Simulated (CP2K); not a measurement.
**CO (SMILES [C-]#[O+]): AM1**

Aim: the vertical ionisation energy of CO at AM1, from 2 runs. 

The results are computed with CP2K 2026.2.

8 further runs of the same task are left out: 8 that didn't finish.

**Experimental background.**

NIST CCCBDB quotes, for the gas: vertical ionisation energy 14.01 eV; dipole moment 0.11 D.

How close the calculation comes is told below.

### 1 The system as given

CO: 2 atoms, total charge 0, spin state singlet. As SMILES, `[C-]#[O+]`. The shape is that of a PBE0-D4/def2-TZVP optimisation.

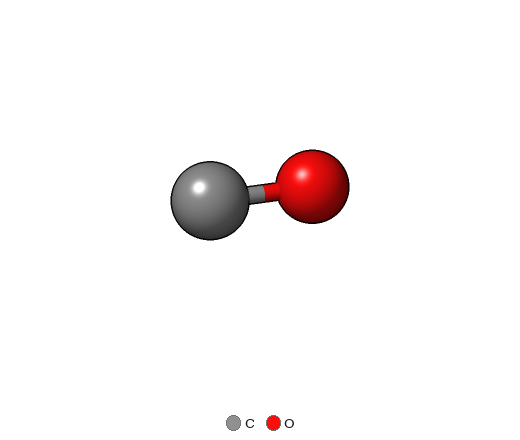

Viewed from a chosen angle; carbon grey, oxygen red.

### 2 The energy at AM1

File molecule.xyz:

```xyz
2

C      0.479900    -0.155100     0.247200
O     -0.479900     0.155100    -0.247200
```

File qs.inp:

```
&GLOBAL
    PROJECT qs
    RUN_TYPE ENERGY
    PRINT_LEVEL MEDIUM
&END GLOBAL
&FORCE_EVAL
    METHOD Quickstep
    &DFT
        CHARGE 0
        MULTIPLICITY 1
        &QS
            METHOD AM1
            EPS_DEFAULT 1.0E-10
            &SE
                &COULOMB
                    CUTOFF [angstrom] 50
                    RC_RANGE [angstrom] 0
                &END COULOMB
                &EXCHANGE
                    CUTOFF [angstrom] 50
                    RC_RANGE [angstrom] 0
                &END EXCHANGE
            &END SE
        &END QS
        &POISSON
            PERIODIC NONE
            POISSON_SOLVER ANALYTIC
        &END POISSON
        &SCF
            SCF_GUESS ATOMIC
            EPS_SCF 1.0E-06
            MAX_SCF 80
            ADDED_MOS 4
            &DIAGONALIZATION
                ALGORITHM STANDARD
            &END DIAGONALIZATION
            &MIXING
                METHOD DIRECT_P_MIXING
                ALPHA 0.4
            &END MIXING
        &END SCF
        &PRINT
            &MOMENTS
                PERIODIC F
                REFERENCE COM
                MAX_MOMENT 1
            &END MOMENTS
            &MO ON
                ENERGIES T
                OCCUPATION_NUMBERS T
                NDIGITS 6
                &EACH
                    QS_SCF 0
                &END EACH
                ADD_LAST NUMERIC
            &END MO
            &HIRSHFELD OFF
            &END HIRSHFELD
        &END PRINT
    &END DFT
    &SUBSYS
        &CELL
            ABC [angstrom] 11 10.3 10.5
            PERIODIC NONE
        &END CELL
        &TOPOLOGY
            COORD_FILE_NAME molecule.xyz
            COORD_FILE_FORMAT XYZ
            &CENTER_COORDINATES
            &END CENTER_COORDINATES
        &END TOPOLOGY
    &END SUBSYS
&END FORCE_EVAL
```

The run is started by

```bash
$ OMP_NUM_THREADS=1 cp2k.psmp -i qs.inp -o qs.out
```

Log:

```text
CP2K| version string:                                       CP2K version 2026.2
[...]
 GLOBAL| Method name                                                        CP2K
[...]
 GLOBAL| Run type                                                         ENERGY
[...]
 *** WARNING in qs_environment.F:2210 :: More added MOs requested than     ***
 *** available. The full set of unoccupied MOs will be used. Use           ***
 *** 'ADDED_MOS -1' to always use all available MOs and to get rid of this ***
[...]
                             - Atoms:                                          2
[...]
                             - Spherical basis functions:                      8
[...]
 Number of electrons:                                                         10
[...]
     1 P_Mix/Diag. 0.40E+00    0.0     0.83530353       -13.9470155788 -1.39E+01
[...]
    14 DIIS/Diag.  0.24E-06    0.0     0.00000031       -16.4268225139 -4.24E-12
  *** SCF run converged in    14 steps ***
  Core-core repulsion energy [eV]:                            242.23496881479531
  Core Hamiltonian energy [eV]:                              -728.73783009313422
  Two-electron integral energy [eV]:                           79.01257661612819
  Electronic energy [eV]:                                    -689.23154178507025
  Total energy [eV]:                                         -446.99657297027494
  Atomic reference energy [eV]:                               446.90852766610362
  Heat of formation [kcal/mol]:                                -2.03037310908252
[...]
 SE_DIPOLE| Moment [Debye]          0.17522182      -0.05663035       0.09025804
 SE_DIPOLE| Derivative [a.u.]       0.00000000       0.00000000       0.00000000
 ENERGY| Total FORCE_EVAL ( QS ) energy [hartree]            -16.426822513937520
[...]
```

It took 1 s on 1 thread of Intel Xeon Platinum 8259CL at 2.50GHz (Skylake/Cascade Lake), shared host; peak memory 0.19 GiB.

### 3 The doublet cation

molecule.xyz is that of step 2.

File mol.inp:

```
&FORCE_EVAL
   METHOD Quickstep
   &DFT
      CHARGE 1
      MULTIPLICITY 2
      UNRESTRICTED_KOHN_SHAM T
      &QS
         METHOD AM1
         EPS_DEFAULT 1.0E-10
         &SE
            &COULOMB
               CUTOFF [angstrom] 50
               RC_RANGE [angstrom] 0
            &END COULOMB
            &EXCHANGE
               CUTOFF [angstrom] 50
               RC_RANGE [angstrom] 0
            &END EXCHANGE
         &END SE
      &END QS
      &POISSON
         PERIODIC NONE
         POISSON_SOLVER ANALYTIC
      &END POISSON
      &SCF
         SCF_GUESS ATOMIC
         EPS_SCF 1.0E-06
         MAX_SCF 80
         ADDED_MOS 4
         &DIAGONALIZATION
            ALGORITHM STANDARD
         &END DIAGONALIZATION
         &MIXING
            METHOD DIRECT_P_MIXING
            ALPHA 0.4
         &END MIXING
      &END SCF
      &PRINT
         &MOMENTS
            PERIODIC F
            REFERENCE COM
            MAX_MOMENT 1
         &END MOMENTS
         &MO ON
            ENERGIES T
            OCCUPATION_NUMBERS T
            NDIGITS 6
            &EACH
               QS_SCF 0
            &END EACH
            ADD_LAST NUMERIC
         &END MO
         &HIRSHFELD OFF
         &END HIRSHFELD
      &END PRINT
   &END DFT
   &SUBSYS
      &CELL
         ABC 11 10.3 10.5
         PERIODIC NONE
      &END CELL
      &TOPOLOGY
         COORD_FILE_NAME molecule.xyz
         COORD_FILE_FORMAT XYZ
         &CENTER_COORDINATES
         &END CENTER_COORDINATES
      &END TOPOLOGY
   &END SUBSYS
&END FORCE_EVAL

&GLOBAL
   PROJECT mol
   RUN_TYPE ENERGY
   PRINT_LEVEL MEDIUM
&END GLOBAL
```

The run is started by

```bash
$ OMP_NUM_THREADS=1 cp2k.psmp -i mol.inp > mol.out 2>&1
```

Log:

```text
CP2K| version string:                                       CP2K version 2026.2
[...]
 GLOBAL| Method name                                                        CP2K
[...]
 GLOBAL| Run type                                                         ENERGY
[...]
 *** WARNING in qs_environment.F:2210 :: More added MOs requested than     ***
 *** available. The full set of unoccupied MOs will be used. Use           ***
 *** 'ADDED_MOS -1' to always use all available MOs and to get rid of this ***
[...]
                             - Atoms:                                          2
[...]
                             - Spherical basis functions:                      8
[...]
 Number of electrons:                                                          5
[...]
     1 P_Mix/Diag. 0.40E+00    0.0     0.51799486       -13.3182954835 -1.33E+01
[...]
    17 DIIS/Diag.  0.17E-06    0.0     0.00000036       -15.9515735853 -3.52E-12
  *** SCF run converged in    17 steps ***
  Core-core repulsion energy [eV]:                            242.23496881479531
  Core Hamiltonian energy [eV]:                              -670.63959935272214
  Two-electron integral energy [eV]:                          -11.31952281440758
  Electronic energy [eV]:                                    -676.29936075992600
  Total energy [eV]:                                         -434.06439194513069
  Atomic reference energy [eV]:                               446.90852766610362
  Heat of formation [kcal/mol]:                               296.19282962020208
[...]
 SE_DIPOLE| Moment [Debye]         -2.02742592       0.65524851      -1.04434192
 SE_DIPOLE| Derivative [a.u.]       0.00000000       0.00000000       0.00000000
 ENERGY| Total FORCE_EVAL ( QS ) energy [hartree]            -15.951573585278995
[...]
```

Wall time 1.1 s (1 thread of Intel Xeon Platinum 8259CL at 2.50GHz (Skylake/Cascade Lake), shared host); peak memory 0.19 GiB.

### 4 Outcome

Level: AM1.

| quantity | value |
| --- | --- |
| singlet CO: total energy | -16.42682 Eh |
| singlet CO: dipole moment | 0.21 D |
| singlet CO: HOMO energy | -13.10 eV |
| singlet CO: LUMO energy | 1.26 eV |
| singlet CO: HOMO–LUMO gap | 14.36 eV |
| singlet CO: heat of formation | -2.0 kcal/mol |
| doublet cation: total energy | -15.95157 Eh |
| doublet cation: HOMO energy (highest over α and β) | -24.44 eV |
| doublet cation: LUMO energy (lowest over α and β) | -12.75 eV |
| doublet cation: heat of formation | 296.2 kcal/mol |
| vertical ionisation energy (to the doublet cation) | 12.932 eV |

What this shows: Removing an electron at fixed nuclei costs 12.93 eV (298 kcal/mol). The measured vertical value is 14.01 eV (NIST CCCBDB): this level is 1.08 eV (8 %) too low. Experiment gives 0.11 D for the dipole moment (NIST CCCBDB), so the computed value is 0.10 D (86 %) too high.
